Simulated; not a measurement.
# Al2O3 (R-3c): V_Al-V_O, q = +1, part 2 of 2

Wanted: the geometry of V_Al-V_O at charge +1 in Al2O3 (R-3c), and the states that it brings. We take a cell of 80 host atoms with 1 Al and 1 O taken out.

Plane-wave PAW DFT, PBEsol; relaxation and single points of a defect supercell at fixed charge in a uniform background.

So far: The structure; Relaxation, PBEsol.

### Step 2. Relaxation, PBEsol (continued)

Level of this step: plane-wave PAW DFT, PBEsol; relaxation of all atoms of a defect supercell at fixed charge in a uniform background; PAW set soft_1.

Step by step:

```csv
step,energy less that of the first step (eV),largest force component (eV/Å)
1,0.0000,4.4920
2,-3.0449,2.2156
3,-4.6477,0.5563
4,-4.7503,0.1216
5,-4.7600,0.0350
6,-4.7605,0.0131
```

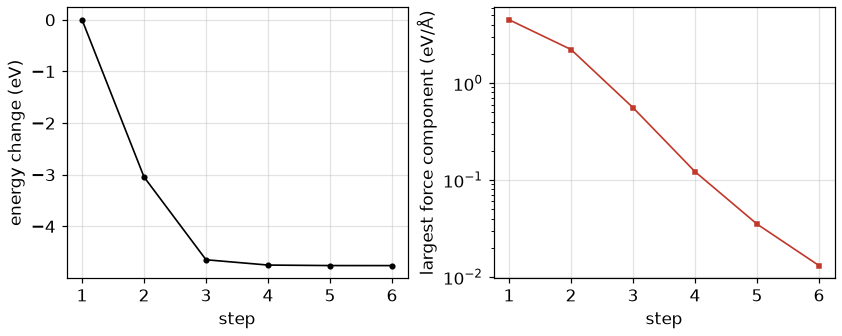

Energy and largest force along the relaxation.

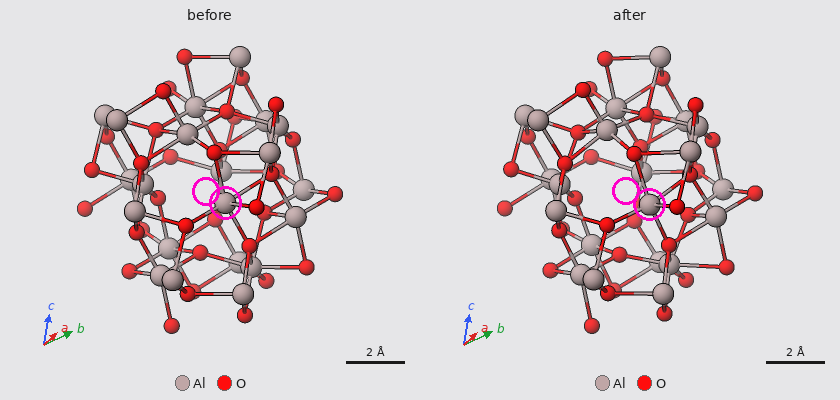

Before and after: the atoms that start within 5 Å of the centre. Al40, which moves most, is ringed if it is among them. A ring with no atom in it marks the empty centre.

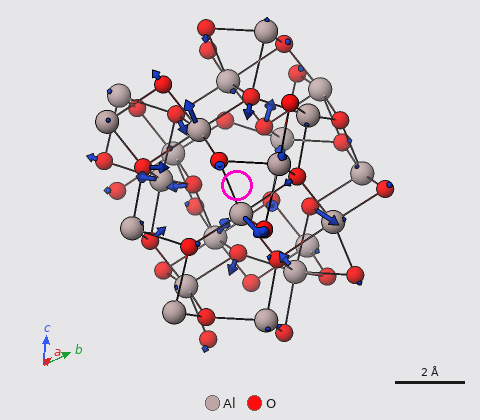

Displacements in the relaxation from the typed sites near the centre, exaggerated, the mean shift taken out; the longest in the cell stands for 0.26 Å. A ring marks the centre wherever it is empty.

The atoms that moved most (Å, from the sites as typed, ahead of the random displacement, the mean shift of all atoms taken out):

```csv
atom,dx,dy,dz,length
Al40,0.083,0.205,0.135,0.259
Al51,-0.005,-0.112,-0.138,0.178
O24,-0.098,-0.018,-0.137,0.170
Al52,0.061,-0.113,0.107,0.167
O25,-0.064,0.149,0.026,0.164
O19,-0.116,-0.109,0.024,0.161
Al1,0.003,-0.005,0.145,0.146
O17,0.060,-0.068,-0.096,0.132
```

The largest force component ends at 0.0131 eV/Å, within the tolerance of 0.02 eV/Å. The energy fell by 4.76 eV, counted from the randomly displaced start.

Neighbours of the ideal centre at the end:

```csv
atom,distance (Å)
O17,2.249
O46,2.291
Al51,2.363
O25,2.386
O19,2.397
O15,2.654
Al40,2.703
Al52,2.849
O55,2.860
O48,2.900
```

### Step 3. Single point

The relaxed structure is kept and the sampling changed to a 2×2×2 shifted mesh. This run also reports how far each state near the gap is spread.

The sampling is now a 2×2×2 shifted mesh.

qp1.point/input.yaml

```yaml
crystal:
  checkpoint: "../qp1.relax.run"
  host: checkpoint
total_charge: 1
basis:
  ecutwfc: 420
  xc_grid: 2
hamiltonian:
  xc: pbesol
  pseudopotentials: { kind: paw, paw: { folder: soft_1 }, xc_functional: pbe }
kpoints:
  mp_grid: { grid: [2, 2, 2], shift: [0.5, 0.5, 0.5] }
scf:
  occupations: { method: fermi_dirac, width: 0.01 }
  max_iter: 80
output:
  forces: true
  eigenvalues: true
  charged_corrections:
    epsilon: [3.29, 3.29, 3.26]
    static_epsilon: [9.66, 9.66, 11.75]
    defect_position: [0.525512, 0.35197, 0.449054]
  eigenstates: { localisation: true }
  populations: true
  band_densities: [{ bands: [v1, v1] }, { bands: [c1, c1] }]
  write_density: true
  write_potential: true
  volumetric_format: npy
checkpoint:
  read: "../qp1.relax.run"
  write: "../qp1.point.run"
  compress: false
  write_wavefunctions: false
  write_every: 100000
```

The run is started by

```bash
dft run input.yaml --threads 4 --pin off --max-ram 7536MiB --backend cpu --events-out ev --progress --plain --runs-dir out
```

Numbers of over 12 decimals in the logs are rounded to 6 here.

The program printed:

```text
[...]
crystal.checkpoint: the structure is that of <dir>, a `relax` run, at its step 6: its result, under pbesol at a charge of 1 e; 78 atoms read, 0 with a starting moment; crystal.structure_sha256 for this input is
[...]
Crystal: 78 atoms, lattice volume = 684.717 Å³
Basis set: ecut = 420 eV, 13355 PW (Γ), exchange–correlation on 144×144×144 points (8 copies of the dense FFT grid, shifted against one another)
Bands: 265, of which v1, the nominal top of the filled ones, is band 187 counted from 1 (186 counted from 0)
Symmetry: 1 space group operations
[...]
k-points: 4 of 8 (time reversal used)
[...]
Stability of the state it starts from, as read at its close in the unpolarized treatment: not read negative (Ritz values of 1 − χ₀K, real part plus size of imaginary part, from 1.1 to 1.4, by its mixing steps under no symmetry)
[...]
iter 1 solved again at ethr=5.37e-5 eV; its pass at ethr=3.10e-3 eV (dr2=2.01e-1 eV) is discarded
[...]
SCF iter  14: F=-42743.213814 eV  HF=-42743.213814 eV  |F-HF|=5.52e-8  |Δ(HF+E_count)|=   7.58e-9  Δρ=2.53e-6  dr2=6.08e-8  ethr=2.67e-11  ⟨swp⟩=7.8  Hψ=5058  notcnv=0
SCF 1 converged in 14 iterations: F = -42743.213814 eV  dr2 = 6.08e-8
[...]
SCF converged after 14 iterations
Free energy (F): -42743.213814 eV
[...]
Internal energy: -42743.203557 eV  (E = F + TS)
E sigma→0 (E₀):  -42743.208686 eV
Entropy (-TS):   -0.010257 eV (-0.131 meV/atom)
Fermi energy:    7.286537 eV
[...]
--- Forces (eV/Å), atoms counted from 1 ---
  atom   1  Al     0.02816496     0.01579175     0.00383255
  atom   2  Al    -0.02579274     0.00063770     0.00294253
  [... 12 atoms left out ...]
  atom  15  O      0.00012808    -0.00121546    -0.00978042
  [... 1 atom left out ...]
  atom  17  O      0.03551885    -0.03384625    -0.00731206
  [... 1 atom left out ...]
  atom  19  O     -0.02678810     0.03610875    -0.04752239
  [... 5 atoms left out ...]
  atom  25  O      0.01381988    -0.01820116    -0.01298868
  [... 14 atoms left out ...]
  atom  40  Al    -0.01543211    -0.02173190    -0.02239457
  [... 5 atoms left out ...]
  atom  46  O      0.03252549     0.02028793     0.02660593
  [... 1 atom left out ...]
  atom  48  O     -0.01460522     0.01066310    -0.00239752
  [... 2 atoms left out ...]
  atom  51  Al    -0.02253274     0.04955391     0.05007502
  atom  52  Al    -0.03054763    -0.00044837     0.00109672
  [... 2 atoms left out ...]
  atom  55  O     -0.01665323    -0.02918215     0.00718826
  [... 23 atoms left out ...]
  max |Σ_I F_I| component: 9.70e-6 eV/Å
[...]
F Makov-Payne    = n/a  (the rows are of the electrons' constant alone; dft place-levels tells what screens the charge)
[...]
--- Band table (eV) ---
[...]
[... further k-points left out ...]
--- Löwdin populations: 78 sites ---
  site symbol       q [e]
     0     Al      1.7372
     1     Al      1.7389
  [... 12 atoms left out ...]
    14      O      6.7537
  [... 1 atom left out ...]
    16      O      6.7174
  [... 1 atom left out ...]
    18      O      6.6545
  [... 5 atoms left out ...]
    24      O      6.6580
  [... 14 atoms left out ...]
    39     Al      1.6964
  [... 5 atoms left out ...]
    45      O      6.7141
  [... 1 atom left out ...]
    47      O      6.7632
  [... 2 atoms left out ...]
    50     Al      1.6885
    51     Al      1.7073
  [... 2 atoms left out ...]
    54      O      6.7604
  [... 23 atoms left out ...]
  spilling = 0.007831 (of n_electrons = 374.000000)
--- Band densities, each state counted as filled ---
  window                                       electrons  max residual (eV)  cut levels
  bands: [v1, v1]                               2.000000             4.6e-9           0
  bands: [c1, c1]                               2.000000             4.7e-6           0
```

Wall time 75 s (4 threads of Arm Neoverse V2, shared host); peak memory 3.5 GiB; 4.6 min of CPU time.

The column dr2 measures how far the density is from self-consistency, as an energy; F and HF (Harris–Foulkes) agree once it is small.

Under PBEsol at a 2×2×2 shifted mesh the largest force component on this structure is 0.08 eV/Å.

From eigenstates.tsv, first k-point; energies on the run's zero. The participation number counts the atoms that a state is spread over, of 78; bands count from 0.

```csv
spin,band,energy (eV),occupation,participation,largest share on,share
both,181,6.922,2.00,29.1,O25,0.10
both,182,6.946,2.00,30.1,O9,0.08
both,183,7.002,2.00,30.2,O17,0.08
both,184,7.172,2.00,11.3,O17,0.24
both,185,7.220,2.00,11.4,O46,0.24
both,186,7.250,1.95,6.9,O24,0.34
both,187,7.364,0.00,9.7,O25,0.21
both,188,11.625,0.00,10.3,Al40,0.23
both,189,13.780,0.00,71.8,Al40,0.03
both,190,14.907,0.00,35.9,Al51,0.09
both,191,15.168,0.00,18.8,Al40,0.16
```

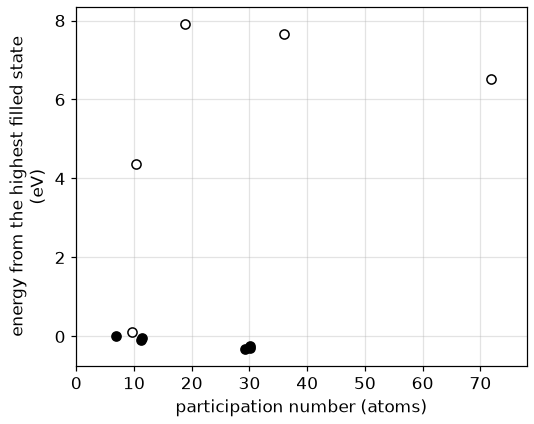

States next to the filling edge at the first k-point: energy against spread. Filled marks are occupied, open marks empty.

Löwdin populations of the atoms near the centre, and their excess over far atoms of the same element, which can also hold differences between inequivalent host sites (the log counts sites from 0):

```csv
atom,distance from the centre (Å),electrons,excess
O17,2.25,6.717,-0.045
O46,2.29,6.714,-0.048
Al51,2.36,1.689,-0.048
O25,2.39,6.658,-0.104
O19,2.40,6.654,-0.107
O15,2.65,6.754,-0.008
Al40,2.70,1.696,-0.040
Al52,2.85,1.707,-0.029
```

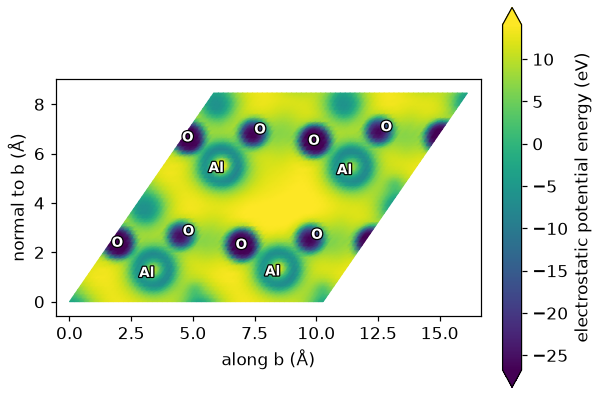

Electrostatic potential energy in the bc plane at fractional x = 0.526, through the centre, with atoms of O and Al within 0.45 Å of it. With pseudopotentials it is smooth inside the atoms' cores, unlike the true potential.

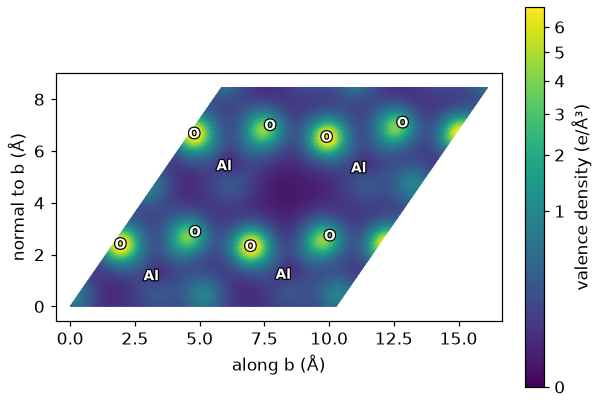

Valence density in the bc plane at fractional x = 0.526, through the centre, with atoms of O and Al within 0.45 Å of it. It is the smooth field of the valence electrons, not physical close to the nuclei. The colour scale is stretched toward low values.

From the caveats of place-levels on the PBEsol run of this state at a 2×2×2 shifted mesh, each cut to its opening words:

- charge +1: it parts from the run at its places by a charge that spreads by about 2.3 Å along one vector (1.4 Å or more is wide), by its potential at epsilon [3.29, 3.29, [...]
- charge +1: its displacements don't fall off away from the defect: farther atoms stand 0.029 Å off the host's places

### Step 4. What came out

```
charge                                                                 : +1
total moment                                                           : none, the run has no spin polarisation
energy over the lowest state of this charge, uncorrected               : 0.20 eV
energy gained in the first finished relaxation of this state as set up : 4.76 eV, from the randomly displaced start
largest displacement from the ideal sites                              : 0.26 Å
atoms nearest to the centre                                            : O 2.25, O 2.29, Al 2.36, O 2.39, O 2.40, O 2.65, Al 2.70 Å
correction by place-levels, image charge and alignment (PBEsol)        : -0.28 eV
states at the filling edge                                             : filled in part
```

At charge +1 the cell relaxes by 4.76 eV from its start (a figure that depends in part on that start) in its first finished relaxation; after the last one (PBEsol) atoms stand up to 0.26 Å from the ideal sites. place-levels (PBEsol) holds charge +1 at 2 μB (lowest) and 0 μB (0.18 eV over the lowest), and puts (+1/0) at 0.28 eV above the valence top, with a gap of 6.04 eV. Another run of this charge, with another spin or start, lies 0.20 eV lower under PBEsol at a 2×2×2 shifted mesh, a margin that sampling or further relaxation can turn. The energy fell by 4.761 eV from the randomly displaced start; against the sites as typed, Al40 ends farthest off, by 0.26 Å, once the mean shift is taken out. Under PBEsol at a 2×2×2 shifted mesh, some levels at the filling edge are filled in part, under a smearing of 0.01 eV. Keep in mind: PBEsol makes the gap too small and tends to spread out bound carriers.

[Logs are printed without paths, hosts, clocks, repeated set-up lines and the standing remarks that a program may print on its own settings, such as how far it seeks lower states.]

[Hosts, paths, dates, database ids (printed as entryN), source tags and the programs' standing remarks are cut or masked in the printed files.]

[A defect's name tells the site on which it was built; relaxed atoms can leave that site.]

[For some hosts the program warned that the k-mesh of the response run may be too coarse for force constants and the static dielectric constant; such warnings are not shown here.]
